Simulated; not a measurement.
**C₂H₆N+ (SMILES C=[NH+]C): functionals against CCSD(T) at one geometry**

How do the functionals fare away from a minimum? The structure is a structure displaced at random from a GFN2-xTB minimum.

The runs use an electronic-structure code, Gaussian basis; single points in def2-TZVPP.

Cores are frozen in the correlated methods.

**1. Starting geometry**

SMILES `C=[NH+]C`, 9 atoms, charge 1, spin multiplicity 1.

Atoms are counted from 1 here; the program's logs count them from 0.

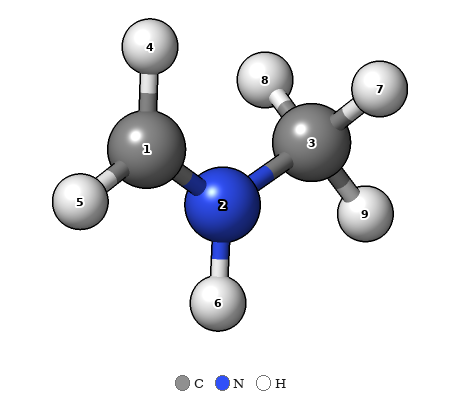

As it starts; carbon grey, nitrogen blue, hydrogen white; atoms are numbered from 1 in the order of the file.

As a file:

```xyz
9

C    -0.5646    0.6651   -0.9993
N     0.1033    0.5016    0.0683
C     0.3470   -0.7514    0.6977
H    -0.9631   -0.2032   -1.5109
H    -0.7165    1.6517   -1.4500
H     0.4839    1.3502    0.5304
H     0.9043   -1.4082    0.0409
H    -0.5726   -1.2332    0.9925
H     0.9551   -0.6004    1.6103
```

**2. CCSD(T)/def2-TZVPP**

run/in.yaml reads:

```yaml
crystal:
  periodic: [false, false, false]
  atoms:
    - {symbol: C, position_ang: [-0.564600, 0.665100, -0.999300]}
    - {symbol: N, position_ang: [0.103300, 0.501600, 0.068300]}
    - {symbol: C, position_ang: [0.347000, -0.751400, 0.697700]}
    - {symbol: H, position_ang: [-0.963100, -0.203200, -1.510900]}
    - {symbol: H, position_ang: [-0.716500, 1.651700, -1.450000]}
    - {symbol: H, position_ang: [0.483900, 1.350200, 0.530400]}
    - {symbol: H, position_ang: [0.904300, -1.408200, 0.040900]}
    - {symbol: H, position_ang: [-0.572600, -1.233200, 0.992500]}
    - {symbol: H, position_ang: [0.955100, -0.600400, 1.610300]}
basis:
  gaussian: {orbitals: def2-TZVPP}
total_charge: 1
correlation: {method: ccsd_t}
output: {forces: true}
```

No record of the launch command was kept for these runs.

Output, shortened:

```text
Functional definition: HF
  name "HF"
  cite "Fock, Z. Phys. 61, 126 (1930) doi:10.1007/BF01340294"
  parent pbe
[...]
1027 factors; integrals over basis functions are off by at most 1.0e-3 eV
[...]
mean field -3632.09005190 eV, -133.4768474881 hartree, gradient 2.5e-6 eV, S^2 0.000000; 0 other end points of the search recorded, 0 dependent functions left out
3 core orbitals not correlated: weight in the atoms' cores, before any rotation towards them, 1.000 or more for the frozen orbitals, at most 0.000 for the correlated occupied ones
reference -3632.09005190 eV, -133.4768474881 hartree; 9, 9 occupied and 165, 165 virtual orbitals, 1027 factors
second order -14.42097126 eV of doubles, -0.00000000 eV of singles
cycle   1  -14.84767134 eV  change   -4.3e-1 eV  update   8.1e-2
[...]
cycle  10  -15.31166362 eV  change    1.0e-5 eV  update   5.7e-6
perturbative correction -0.59528631 eV, -0.0218763684 hartree
[...]
Total energy: -3647.99700182 eV, -134.0614171159 hartree
Atom 0 at    -0.564600     0.665100    -0.999300 Å, force    -0.387003     0.305890    -1.112351 eV/Å
Atom 1 at     0.103300     0.501600     0.068300 Å, force     0.204863     2.224858     0.228613 eV/Å
Atom 2 at     0.347000    -0.751400     0.697700 Å, force     1.079029    -1.451316     1.585278 eV/Å
Atom 3 at    -0.963100    -0.203200    -1.510900 Å, force    -0.055445    -0.084769     0.080106 eV/Å
Atom 4 at    -0.716500     1.651700    -1.450000 Å, force     0.142877    -0.264168     0.413592 eV/Å
Atom 5 at     0.483900     1.350200     0.530400 Å, force    -0.298691    -0.686539    -0.389431 eV/Å
Atom 6 at     0.904300    -1.408200     0.040900 Å, force     0.058938    -0.056981    -0.236981 eV/Å
Atom 7 at    -0.572600    -1.233200     0.992500 Å, force    -0.386871    -0.022432    -0.020917 eV/Å
Atom 8 at     0.955100    -0.600400     1.610300 Å, force    -0.357699     0.035458    -0.547907 eV/Å
Dipole moment:    -0.052421     0.271049    -0.132952 e Å
```

Wall time 70 s (4 threads, shared host); peak memory 3.3 GiB.

**3. PBE0-D4/def2-TZVPP**

run/in.yaml: that of step 2 with these lines changed.

```diff
@@ -15,3 +15,3 @@
 total_charge: 1
-correlation: {method: ccsd_t}
-output: {forces: true}
+hamiltonian: {xc: pbe0, dispersion: d4}
+output: {forces: true, orbitals: {seedname: orbitals}}
```

The log in run was not kept; the run's report gives a total energy of -3651.274858 eV.

Wall time 1.1 s (4 threads, shared host); peak memory 0.3 GiB.

**4. wB97M-V/def2-TZVPP**

run/in.yaml: that of step 3 with these lines changed.

```diff
@@ -15,3 +15,3 @@
 total_charge: 1
-hamiltonian: {xc: pbe0, dispersion: d4}
-output: {forces: true, orbitals: {seedname: orbitals}}
+hamiltonian: {xc: {name: wB97M-V}}
+output: {forces: true}
```

Output, shortened:

```text
Functional definition: wB97M-V
  name "wB97M-V"
  cite "Mardirossian & Head-Gordon, J. Chem. Phys. 144, 214110 (2016) doi:10.1063/1.4952647"
  cite "Becke, J. Chem. Phys. 107, 8554 (1997) doi:10.1063/1.475007"
  cite "Vydrov & Van Voorhis, J. Chem. Phys. 133, 244103 (2010) doi:10.1063/1.3521275"
  # Of w^i u^j: cxij and so on, Table III.
[...]
  gx(w, u) = 1 - cx + cx01*u + cx10*w
  gss(w, u) = css00 + css04*u^4 + css10*w + css20*w^2 + css43*w^4*u^3
  gos(w, u) = cos00 + cos10*w + (cos20 + cos21*u)*w^2 + (cos60 + cos61*u)*w^6
[...]
      + integral(e_c_pw_mod_opposite_spin*gos(b97_w_opposite, b97_u_opposite)) + vv10(b, c)
869 factors; their error is unknown
234 factors; integrals over basis functions are off by at most 1.2e-5 eV
[...]
Total energy: -3653.70874002 eV, -134.2713196232 hartree
Atom 0 at    -0.564600     0.665100    -0.999300 Å, force     0.005608     0.222387    -0.504857 eV/Å
Atom 1 at     0.103300     0.501600     0.068300 Å, force    -0.157197     2.192001    -0.316840 eV/Å
Atom 2 at     0.347000    -0.751400     0.697700 Å, force     1.050669    -1.276003     1.509032 eV/Å
Atom 3 at    -0.963100    -0.203200    -1.510900 Å, force    -0.049969    -0.051712     0.088634 eV/Å
Atom 4 at    -0.716500     1.651700    -1.450000 Å, force     0.138860    -0.294349     0.418368 eV/Å
Atom 5 at     0.483900     1.350200     0.530400 Å, force    -0.309426    -0.722363    -0.402388 eV/Å
Atom 6 at     0.904300    -1.408200     0.040900 Å, force     0.038145    -0.046513    -0.180646 eV/Å
Atom 7 at    -0.572600    -1.233200     0.992500 Å, force    -0.325421    -0.022808    -0.017259 eV/Å
Atom 8 at     0.955100    -0.600400     1.610300 Å, force    -0.391269    -0.000640    -0.594044 eV/Å
Dipole moment:    -0.062309     0.272350    -0.148629 e Å
```

It took 3.1 s on 4 threads, shared host; peak memory 0.39 GiB.

**5. r2SCAN-D4/def2-TZVPP**

run/in.yaml: that of step 4 with these lines changed.

```diff
@@ -15,3 +15,3 @@
 total_charge: 1
-hamiltonian: {xc: {name: wB97M-V}}
+hamiltonian: {xc: r2scan, dispersion: d4}
 output: {forces: true}
```

The log in run was not kept; the run's report gives a total energy of -3653.379183 eV.

Wall time 1.6 s (4 threads, shared host).

**6. PBE-D4/def2-TZVPP**

run/in.yaml: that of step 5 with these lines changed.

```diff
@@ -15,3 +15,3 @@
 total_charge: 1
-hamiltonian: {xc: r2scan, dispersion: d4}
+hamiltonian: {xc: pbe, dispersion: d4}
 output: {forces: true}
```

The log in run was not kept; the run's report gives a total energy of -3650.861915 eV.

Wall time 0.85 s (4 threads, shared host).

**7. BLYP-D4/def2-TZVPP**

run/in.yaml: that of step 6 with these lines changed.

```diff
@@ -15,3 +15,3 @@
 total_charge: 1
-hamiltonian: {xc: pbe, dispersion: d4}
+hamiltonian: {xc: {name: BLYP}, dispersion: d4}
 output: {forces: true}
```

The log in run was not kept; the run's report gives a total energy of -3654.274412 eV.

It took 0.95 s on 4 threads, shared host.

**8. HSE06-D4/def2-TZVPP**

run/in.yaml: that of step 7 with these lines changed.

```diff
@@ -15,3 +15,3 @@
 total_charge: 1
-hamiltonian: {xc: {name: BLYP}, dispersion: d4}
+hamiltonian: {xc: hse06, dispersion: d4}
 output: {forces: true}
```

The log in run was not kept; the run's report gives a total energy of -3651.056828 eV.

Run time: 1.2 s. Hardware: 4 threads, shared host; peak memory 0.31 GiB.

**9. Comparison**

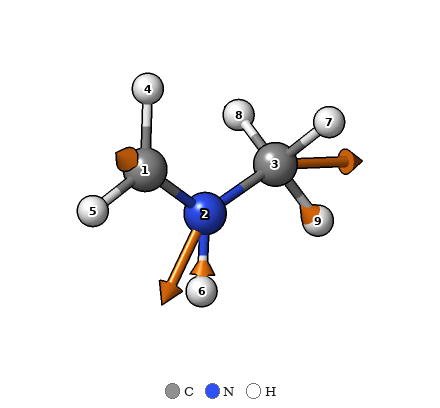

Forces at CCSD(T); the longest arrow is 2.40 eV/Å.

```csv
method,RMS force component (eV/Å),RMS error against CCSD(T) (eV/Å),angle to CCSD(T) forces (°)
CCSD(T),0.719,reference,reference
PBE0-D4,0.581,0.245,18.1
wB97M-V,0.666,0.194,15.5
r2SCAN-D4,0.609,0.167,11.0
PBE-D4,0.557,0.240,16.1
BLYP-D4,0.643,0.152,11.1
HSE06-D4,0.579,0.243,17.7
```

Energy less the free neutral atoms in their ground states at the same level (atoms from separate runs):

Differences are taken before rounding.

| method | rung | energy less atoms (eV) | from CCSD(T) (eV) |
| --- | --- | --- | --- |
| PBE-D4 | GGA | -28.434 | -1.643 |
| BLYP-D4 | GGA | -27.872 | -1.081 |
| r2SCAN-D4 | meta-GGA | -27.559 | -0.768 |
| PBE0-D4 | hybrid | -27.785 | -0.994 |
| HSE06-D4 | screened hybrid | -27.820 | -1.029 |
| wB97M-V | range-separated hybrid | -27.790 | -0.999 |
| Hartree-Fock | wavefunction | -18.784 | +8.008 |
| MP2 | wavefunction | -27.025 | -0.234 |
| CCSD | wavefunction | -26.368 | +0.423 |
| CCSD(T) | wavefunction | -26.791 | 0 |

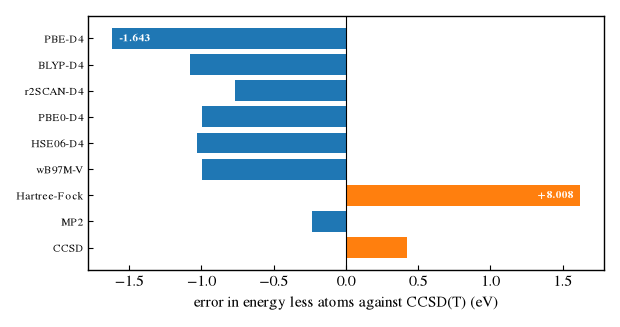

Deviations from CCSD(T), method by method. Bars with a number in them are cut short.

What each level took, beside its miss in the forces (shared host):

```csv
method,time,RMS force error (eV/Å)
CCSD(T),70 s,0
PBE0-D4,1.1 s,0.245
wB97M-V,3.1 s,0.194
r2SCAN-D4,1.6 s,0.167
PBE-D4,0.85 s,0.240
BLYP-D4,0.95 s,0.152
HSE06-D4,1.2 s,0.243
```

**10. What came out**

| quantity | value |
| --- | --- |
| energy less free atoms, CCSD(T)/def2-TZVPP | -26.791 eV |
| RMS force component | 0.557 to 0.719 eV/Å over the methods |
| RMS force error | PBE0-D4 0.245, wB97M-V 0.194, r2SCAN-D4 0.167, PBE-D4 0.240, BLYP-D4 0.152, HSE06-D4 0.243 eV/Å |
| HOMO and LUMO, PBE0-D4 | -15.93 and -7.95 eV |
| T1 diagnostic | 0.014 |

What this shows: Against CCSD(T) the functionals' energies less atoms differ by -1.643 to -0.768 eV, PBE-D4 by -1.643 eV. The reference is not at the basis limit: in triple zeta CCSD(T) underbinds, which counts against methods that bind more; the gaps are no ranking. For forces BLYP-D4 does best and PBE0-D4 worst. Frozen-core CCSD(T) forces in triple zeta carry basis errors of their own, and this is one geometry, so small gaps rank nothing.
